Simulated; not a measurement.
# PbSe: how well the lattice conducts heat

Clausthalite (PbSe, space group Fm3̄m, No. 225), a = 6.178 Å. r²SCAN force constants from the program, at the computed lattice constants; third-order terms from a 3 × 3 × 3 supercell, between atoms up to 4.5 Å apart, 17 × 17 × 17 phonon wavevectors.

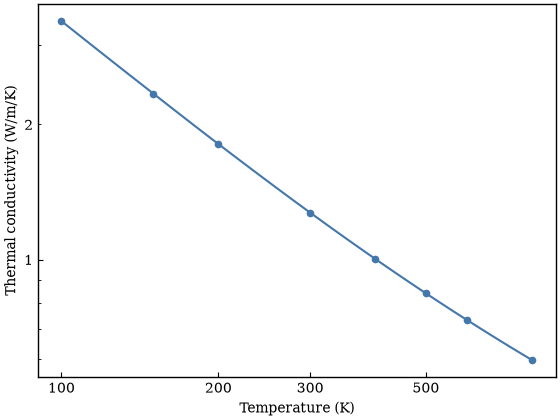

At 300 K the lattice conducts 1.3 W/m/K. From 300 K up the conductivity falls as T to the power −0.77, near but not exactly 1/T. Heat carried by coherences between modes is counted too, which can flatten the curve where phonons are strongly damped. Three-phonon scattering and scattering by natural isotopes are included, solved beyond the relaxation-time approximation. Four-phonon processes, which would lower the values, aren't included, nor are surfaces and defects, which limit real samples at low temperature.

The lowest polar modes of PbSe at the zone centre depend strongly on volume, functional and k-points, so their values here are no measure of the real ones.

Measured cost: 3.5 min on 1 × NVIDIA GB200 (shared by up to 2 runs) with 18 threads of Arm Neoverse V2, shared host (finite-displacement phonons and thermal conductivity, r2SCAN, PbSe, 2 atoms in the unit cell, k-mesh 6×6×6, cutoff 500 eV, q-mesh 6×6×6, third-order supercell 3×3×3, dense mesh 17×17×17).
